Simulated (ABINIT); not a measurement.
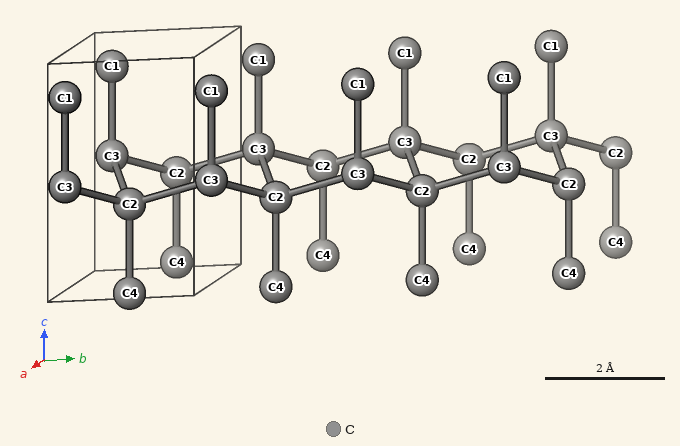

*The input geometry (ball-and-stick view of the cell of the calculation, repeated 2 × 4 × 1, seen slightly off an axis; atoms are numbered from 1 in the order of the input).*

Near neighbours in the crystal (not all of them lie inside the picture): C has 4 C at 1.54 Å.

## Run report: C, dielectric calculation (part 1 of 3)

The run: dielectric calculation of C (4 atoms in the cell). Method and program: Kohn-Sham DFT of a periodic cell, PBE, PseudoDojo NC SR PBE v0.5 stringent, no spin polarisation (ABINIT 10.8.3).

The structure derives from an entry of the Crystallography Open Database.

Input
```
ndtset 3

pp_dirpath "./"
pseudos "C.upf"

acell 4.7660782589 4.7660782589 7.7830260169
rprim
     1.0000000000     0.0000000000     0.0000000000
    -0.5000000000     0.8660254038     0.0000000000
     0.0000000000     0.0000000000     1.0000000000
ntypat 1
znucl 6
natom 4
typat 1 1 1 1
xred
            2/3            1/3   0.9375000000
            1/3            2/3   0.4375000000
            2/3            1/3   0.5625000000
            1/3            2/3   0.0625000000

ecut 37.0

ngkpt 8 8 4
nshiftk 1
shiftk 0.0 0.0 0.5

ixc 11

nband 8
occopt 1

nstep 80
diemac 6.0

prteig 0
prtebands 0
prtwf 0
prtden 0
prtpot 0

kptopt1 1
tolvrs1 1.0e-15
prtwf1 1

iscf2 -3
rfelfd2 2
rfdir2 1 1 1
getwfk2 1
kptopt2 2
nqpt2 1
qpt2 0.0 0.0 0.0
tolwfr2 1.0e-18
prtwf2 1

rfelfd3 3
rfdir3 1 1 1
getwfk3 1
getddk3 2
kptopt3 2
nqpt3 1
qpt3 0.0 0.0 0.0
tolvrs3 1.0e-10
```

File mrgddb.in
```
merged_DDB
C
2
runo_DS1_DDB
runo_DS3_DDB
```

File anaddb.abi
```
ddb_filepath "merged_DDB"
output_file "anaddb.abo"
outdata_prefix "ana"
asr 1
chneut 1
dipdip 1
dieflag 2
enunit 0
```

Machine: 1 thread of Intel Xeon (Granite Rapids), 32 GiB of memory available, shared host.

Launch command:
```bash
abinit run.abi > log 2>&1
mrgddb < mrgddb.in > mrgddb.log 2>&1
anaddb anaddb.abi > anaddb.log 2>&1
```

Output
```
.Version 10.8.3 of ABINIT
 DATASET    1 : space group P6_3/m m c (#194); Bravais hP (primitive hexag.)
================================================================================
 Values of the parameters that define the memory need for DATASET  1.
     intxc =       0    ionmov =       0      iscf =       7    lmnmax =       4
     lnmax =       4     mgfft =      45  mpssoang =       2    mqgrid =    3001
     natom =       4  nloc_mem =       1    nspden =       1   nspinor =       1
    nsppol =       1      nsym =      24    n1xccc =    2501    ntypat =       1
    occopt =       1   xclevel =       2
       mpw =        1672          nfft =       40500          nkpt =          20
================================================================================
================================================================================

 DATASET    2 : space group P6_3/m m c (#194); Bravais hP (primitive hexag.)
================================================================================
 Values of the parameters that define the memory need for DATASET  2 (RF).
     intxc =       0      iscf =      -3    lmnmax =       4     lnmax =       4
     mgfft =      45  mpssoang =       2    mqgrid =    3001     natom =       4
  nloc_mem =       1    nspden =       1   nspinor =       1    nsppol =       1
      nsym =      24    n1xccc =    2501    ntypat =       1    occopt =       1
   xclevel =       2
      nfft =       40500          nkpt =         128
================================================================================
================================================================================

 DATASET    3 : space group P6_3/m m c (#194); Bravais hP (primitive hexag.)
================================================================================
 Values of the parameters that define the memory need for DATASET  3 (RF).
     intxc =       0      iscf =       7    lmnmax =       4     lnmax =       4
     mgfft =      45  mpssoang =       2    mqgrid =    3001     natom =       4
  nloc_mem =       1    nspden =       1   nspinor =       1    nsppol =       1
      nsym =      24    n1xccc =    2501    ntypat =       1    occopt =       1
   xclevel =       2
      nfft =       40500          nkpt =         128
================================================================================
================================================================================

--------------------------------------------------------------------------------
------------- Echo of variables that govern the present computation ------------
--------------------------------------------------------------------------------
 -outvars: echo values of preprocessed input variables --------
            acell      4.7660782589E+00  4.7660782589E+00  7.7830260169E+00 Bohr
              amu      1.20110000E+01
           diemac      6.00000000E+00
             ecut      3.70000000E+01 Hartree
           getddk1          0
           getddk2          0
           getddk3          2
           getwfk1          0
           getwfk2          1
           getwfk3          1
             iscf1          7
             iscf2         -3
             iscf3          7
              ixc          11
           jdtset        1    2    3
                       outvar_i_n : Printing only first  50 k-points.
           kptopt1          1
           kptopt2          2
           kptopt3          2
         kptrlatt        8    0    0      0    8    0      0    0    4
          kptrlen      3.11321041E+01
            natom           4
            nband1          8
            nband2          8
            nband3          8
           ndtset           3
            ngfft          30      30      45
             nkpt1         20
             nkpt2        128
             nkpt3        128
             nqpt1          0
             nqpt2          1
             nqpt3          1
            nstep          80
             nsym          24
           ntypat           1
        optdriver1          0
        optdriver2          1
        optdriver3          1
           prtden           0
        prtebands           0
           prteig           0
            prtwf1          1
            prtwf2          1
            prtwf3          0
           rfelfd1          0
           rfelfd2          2
           rfelfd3          3
            rprim      1.0000000000E+00  0.0000000000E+00  0.0000000000E+00
                      -5.0000000000E-01  8.6602540380E-01  0.0000000000E+00
                       0.0000000000E+00  0.0000000000E+00  1.0000000000E+00
           shiftk      0.00000000E+00  0.00000000E+00  5.00000000E-01
          spgroup         194
           tolvrs1     1.00000000E-15
           tolvrs2     0.00000000E+00
           tolvrs3     1.00000000E-10
           tolwfr1     0.00000000E+00
           tolwfr2     1.00000000E-18
           tolwfr3     0.00000000E+00
            typat      1  1  1  1
                       outvars : Printing only first  50 k-points.
           xangst      1.2610499991E+00  7.2806755648E-01  3.8611874974E+00
                      -4.6668224808E-17  1.4561351130E+00  1.8018874988E+00
                       1.2610499991E+00  7.2806755648E-01  2.3167124984E+00
                      -4.6668224808E-17  1.4561351130E+00  2.5741249983E-01
            xcart      2.3830391295E+00  1.3758482829E+00  7.2965868908E+00
                      -8.8190163670E-17  2.7516965658E+00  3.4050738824E+00
                       2.3830391295E+00  1.3758482829E+00  4.3779521345E+00
                      -8.8190163670E-17  2.7516965658E+00  4.8643912606E-01
             xred      6.6666666667E-01  3.3333333333E-01  9.3750000000E-01
                       3.3333333333E-01  6.6666666667E-01  4.3750000000E-01
                       6.6666666667E-01  3.3333333333E-01  5.6250000000E-01
                       3.3333333333E-01  6.6666666667E-01  6.2500000000E-02
            znucl        6.00000

================================================================================

 chkinp: Checking input parameters for consistency, jdtset=   1.

 chkinp: Checking input parameters for consistency, jdtset=   2.

 chkinp: Checking input parameters for consistency, jdtset=   3.

================================================================================
== DATASET  1 ==================================================================

--- !DatasetInfo
iteration_state: {dtset: 1, }
dimensions: {natom: 4, nkpt: 20, mband: 8, nsppol: 1, nspinor: 1, nspden: 1, mpw: 1672, }
cutoff_energies: {ecut:  37.0, pawecutdg:  -1.0, }
electrons: {nelect:   1.60000000E+01, charge:   0.00000000E+00, occopt:   1.00000000E+00, tsmear:   1.00000000E-02, }
meta: {optdriver: 0, ionmov: 0, optcell: 0, iscf: 7, paral_kgb: 0, }
...

 Exchange-correlation functional for the present dataset will be:
  GGA: Perdew-Burke-Ernzerhof functional - ixc=11
  J.P.Perdew, K.Burke, M.Ernzerhof, PRL 77, 3865 (1996)

 Real(R)+Recip(G) space primitive vectors, cartesian coordinates (Bohr,Bohr^-1):
 R(1)=  4.7660783  0.0000000  0.0000000  G(1)=  0.2098161  0.1211374  0.0000000
 R(2)= -2.3830391  4.1275448  0.0000000  G(2)=  0.0000000  0.2422748  0.0000000
 R(3)=  0.0000000  0.0000000  7.7830260  G(3)=  0.0000000  0.0000000  0.1284847
 Unit cell volume ucvol=  1.5310926E+02 bohr^3
 Angles (23,13,12)=  9.00000000E+01  9.00000000E+01  1.20000000E+02 degrees

 getcut: wavevector=  0.0000  0.0000  0.0000  ngfft=  30  30  45
         ecut(hartree)=     37.000   => boxcut(ratio)=   2.06461

--- Pseudopotential description ------------------------------------------------
- pspini: atom type   1  psp file is ./C.upf
   6.00000   4.00000  171031                  znucl, zion, pspdat
12 -101130 1 -1 1248                          pspcod,pspxc,lmax,lloc,mmax
     nproj     2     2

   2.76061875E+02                                ecore*ucvol(ha*bohr**3)
--------------------------------------------------------------------------------

================================================================================

--- !BeginCycle
iteration_state: {dtset: 1, }
solver: {iscf: 7, nstep: 80, nline: 4, wfoptalg: 0, }
tolerances: {tolvrs: 1.00E-15, }
...

     iter   Etot(hartree)      deltaE(h)  residm     vres2
 ETOT  1  -24.043264357073    -2.404E+01 1.217E-01 7.416E+01
 ETOT  2  -24.070224098584    -2.696E-02 1.009E-04 5.272E-01
 ETOT  3  -24.070309131817    -8.503E-05 3.593E-06 5.176E-03
 ETOT  4  -24.070309574710    -4.429E-07 2.297E-07 1.034E-04
 ETOT  5  -24.070309582267    -7.557E-09 5.396E-09 1.850E-07
 ETOT  6  -24.070309582348    -8.119E-11 5.442E-10 8.974E-10
 ETOT  7  -24.070309582351    -3.023E-12 1.256E-11 6.619E-12
 ETOT  8  -24.070309582351     2.132E-14 9.410E-13 1.002E-13
 ETOT  9  -24.070309582351    -3.553E-14 3.898E-14 2.971E-16

 At SCF step    9       vres2   =  2.97E-16 < tolvrs=  1.00E-15 =>converged.

 Cartesian components of stress tensor (hartree/bohr^3)
  sigma(1 1)=  1.94655550E-04  sigma(3 2)=  0.00000000E+00
  sigma(2 2)=  1.94655549E-04  sigma(3 1)=  0.00000000E+00
  sigma(3 3)= -6.49413955E-04  sigma(2 1)=  0.00000000E+00

--- !ResultsGS
iteration_state: {dtset: 1, }
comment   : Summary of ground state results
lattice_vectors:
- [  4.7660783,   0.0000000,   0.0000000, ]
- [ -2.3830391,   4.1275448,   0.0000000, ]
- [  0.0000000,   0.0000000,   7.7830260, ]
lattice_lengths: [   4.76608,    4.76608,    7.78303, ]
lattice_angles: [ 90.000,  90.000, 120.000, ] # degrees, (23, 13, 12)
lattice_volume:   1.5310926E+02
convergence: {deltae: -3.553E-14, res2:  2.971E-16, residm:  3.898E-14, diffor: null, }
etotal    :  -2.40703096E+01
entropy   :   0.00000000E+00
fermie    :   3.81425788E-01
cartesian_stress_tensor: # hartree/bohr^3
- [  1.94655550E-04,   0.00000000E+00,   0.00000000E+00, ]
- [  0.00000000E+00,   1.94655549E-04,   0.00000000E+00, ]
- [  0.00000000E+00,   0.00000000E+00,  -6.49413955E-04, ]
pressure_GPa:   2.5508E+00
xred      :
- [  6.6667E-01,   3.3333E-01,   9.3750E-01,  C]
- [  3.3333E-01,   6.6667E-01,   4.3750E-01,  C]
- [  6.6667E-01,   3.3333E-01,   5.6250E-01,  C]
- [  3.3333E-01,   6.6667E-01,   6.2500E-02,  C]
cartesian_forces: # hartree/bohr
- [ -1.69488104E-28,  -2.93562007E-28,  -8.37869236E-04, ]
- [ -1.69488104E-28,  -1.63090004E-28,  -8.37869236E-04, ]
- [  5.64960346E-29,   2.28326006E-28,   8.37869236E-04, ]
- [  2.82480173E-28,   2.28326006E-28,   8.37869236E-04, ]
force_length_stats: {min:   8.37869236E-04, max:   8.37869236E-04, mean:   8.37869236E-04, }
...

 Integrated electronic density in atomic spheres:
 ------------------------------------------------
 Atom  Sphere_radius  Integrated_density
    1        2.00000          4.71324266
    2        2.00000          4.69836216
    3        2.00000          4.69836216
    4        2.00000          4.71324266
================================================================================

 ----iterations are completed or convergence reached----

 Mean square residual over all n,k,spin=   25.560E-17; max=  38.980E-15
 reduced coordinates (array xred) for    4 atoms
       0.666666666667      0.333333333333      0.937500000000
       0.333333333333      0.666666666667      0.437500000000
       0.666666666667      0.333333333333      0.562500000000
       0.333333333333      0.666666666667      0.062500000000
 rms dE/dt=  3.7650E-03; max dE/dt=  6.5212E-03; dE/dt below (all hartree)
    1       0.000000000000      0.000000000000      0.006521158065
    2       0.000000000000      0.000000000000      0.006521158065
    3      -0.000000000000     -0.000000000000     -0.006521158065
    4      -0.000000000000      0.000000000000     -0.006521158065

 cartesian coordinates (angstrom) at end:
    1      1.26104999913955     0.72806755647788     3.86118749738861
    2     -0.00000000000000     1.45613511295576     1.80188749878135
    3      1.26104999913955     0.72806755647788     2.31671249843317
    4     -0.00000000000000     1.45613511295576     0.25741249982591

 cartesian forces (hartree/bohr) at end:
    1     -0.00000000000000    -0.00000000000000    -0.00083786923632
    2     -0.00000000000000    -0.00000000000000    -0.00083786923632
    3      0.00000000000000     0.00000000000000     0.00083786923632
    4      0.00000000000000     0.00000000000000     0.00083786923632
 frms,max,avg= 4.8374403E-04 8.3786924E-04   0.000E+00  0.000E+00  0.000E+00 h/b

 cartesian forces (eV/Angstrom) at end:
    1     -0.00000000000000    -0.00000000000000    -0.04308496843555
    2     -0.00000000000000    -0.00000000000000    -0.04308496843555
    3      0.00000000000000     0.00000000000000     0.04308496843555
    4      0.00000000000000     0.00000000000000     0.04308496843555
 frms,max,avg= 2.4875118E-02 4.3084968E-02   0.000E+00  0.000E+00  0.000E+00 e/A
 length scales=  4.766078258900  4.766078258900  7.783026016900 bohr
              =  2.522099998279  2.522099998279  4.118599997215 angstroms
 Fermi (or HOMO) energy (hartree) =   0.38143   Average Vxc (hartree)=  -0.49338
 Eigenvalues (hartree) for nkpt=  20  k points:
 kpt#   1, nband=  8, wtk=  0.00781, kpt=  0.0000  0.0000  0.1250 (reduced coord)
  -0.40830   -0.22704   -0.07869    0.27143    0.27143    0.34839    0.38143    0.38143
 prteigrs : prtvol=0 or 1, do not print more k-points.

--- !EnergyTerms
iteration_state     : {dtset: 1, }
comment             : Components of total free energy in Hartree
kinetic             :  1.69503611876340E+01
hartree             :  1.96852224144873E+00
xc                  : -8.68182403561843E+00
Ewald energy        : -2.55367483187010E+01
psp_core            :  1.80303842085781E+00
local_psp           : -9.44519705294103E+00
non_local_psp       : -1.12846202503144E+00
total_energy        : -2.40703095823514E+01
total_energy_eV     : -6.54986491105701E+02
band_energy         :  7.71949655387940E-01
...

 Cartesian components of stress tensor (hartree/bohr^3)
  sigma(1 1)=  1.94655550E-04  sigma(3 2)=  0.00000000E+00
  sigma(2 2)=  1.94655549E-04  sigma(3 1)=  0.00000000E+00
  sigma(3 3)= -6.49413955E-04  sigma(2 1)=  0.00000000E+00

-Cartesian components of stress tensor (GPa)         [Pressure=  2.5508E+00 GPa]
- sigma(1 1)=  5.72696400E+00  sigma(3 2)=  0.00000000E+00
- sigma(2 2)=  5.72696399E+00  sigma(3 1)=  0.00000000E+00
- sigma(3 3)= -1.91064182E+01  sigma(2 1)=  0.00000000E+00

================================================================================
== DATASET  2 ==================================================================

--- !DatasetInfo
iteration_state: {dtset: 2, }
dimensions: {natom: 4, nkpt: 128, mband: 8, nsppol: 1, nspinor: 1, nspden: 1, mpw: 1672, }
cutoff_energies: {ecut:  37.0, pawecutdg:  -1.0, }
electrons: {nelect:   1.60000000E+01, charge:   0.00000000E+00, occopt:   1.00000000E+00, tsmear:   1.00000000E-02, }
meta: {optdriver: 1, rfelfd: 2, }
...

 mkfilename : getwfk/=0, take file _WFK from output of DATASET   1.

 Exchange-correlation functional for the present dataset will be:
  GGA: Perdew-Burke-Ernzerhof functional - ixc=11
  J.P.Perdew, K.Burke, M.Ernzerhof, PRL 77, 3865 (1996)

 Real(R)+Recip(G) space primitive vectors, cartesian coordinates (Bohr,Bohr^-1):
 R(1)=  4.7660783  0.0000000  0.0000000  G(1)=  0.2098161  0.1211374  0.0000000
 R(2)= -2.3830391  4.1275448  0.0000000  G(2)=  0.0000000  0.2422748  0.0000000
 R(3)=  0.0000000  0.0000000  7.7830260  G(3)=  0.0000000  0.0000000  0.1284847
 Unit cell volume ucvol=  1.5310926E+02 bohr^3
 Angles (23,13,12)=  9.00000000E+01  9.00000000E+01  1.20000000E+02 degrees
 setup1 : take into account q-point for computing boxcut.

 getcut: wavevector=  0.0000  0.0000  0.0000  ngfft=  30  30  45
         ecut(hartree)=     37.000   => boxcut(ratio)=   2.06461
--------------------------------------------------------------------------------

 ==>  initialize data related to q vector <==

 The list of irreducible perturbations for this q vector is:
    1)    idir= 1    ipert=   5
    2)    idir= 2    ipert=   5
    3)    idir= 3    ipert=   5

================================================================================
```
